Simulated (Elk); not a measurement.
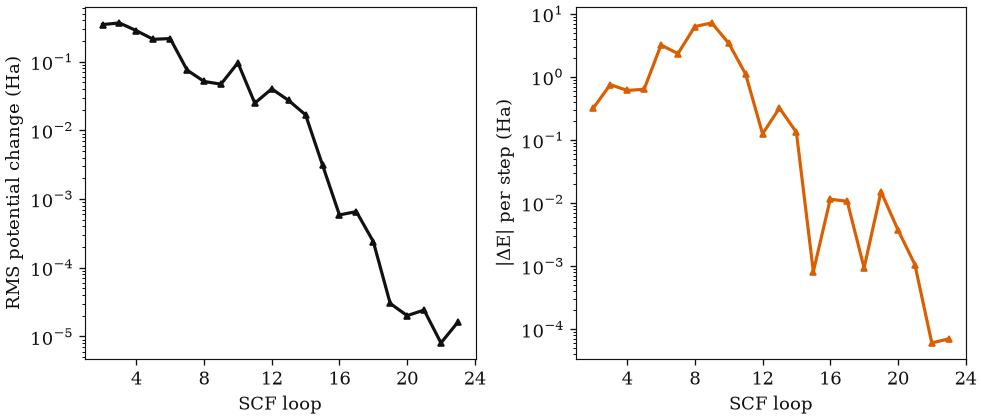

The plot shows the SCF loops of a calculation: RMS potential change, step-to-step change of the total energy. The target for the potential change is 10⁻⁶ Ha, and the program also tests an averaged energy change.

Program: Elk.

```
tasks
  0
  110
  115

xctype
  20

rgkmax
  8.0

gmaxvr
  16.0

lmaxapw
  10

lmaxo
  7

lmaxi
  3

nrmtscf
  2.0

nempty
  8

epspot
  1e-06

epsengy
  1e-05

maxscl
  120

hmaxvr
  6.0

lradstp
  4

swidth
  0.001

tforce
  .true.

sppath
  './'

avec
  5.24410426801 0.00000000000 0.00000000000
  -2.62205213400 4.54152751620 0.00000000000
  0.00000000000 0.00000000000 17.03260611813

atoms
  2
  'Nb.in'
  1
  0.000000000000 0.000000000000 0.500000000000   0.000 0.000 0.000
  'Ru.in'
  3
  0.000000000000 0.000000000000 0.000000000000   0.000 0.000 0.000
  0.333333333333 0.666666666667 0.764906000000   0.000 0.000 0.000
  0.366150030039 0.690690155992 0.241499557497   0.000 0.000 0.000

ngridk
  12 12 4
```

> How did this run end?

It was still iterating, at step 23, when the time limit ended it. The potential change comes down slowly and unevenly, and has reached only 1.6 × 10⁻⁵ when the run stops.

Run time: the Elk run behind this (4 atoms in its input) was stopped at its time limit after 50 min of wall time on one thread (processor not recorded).
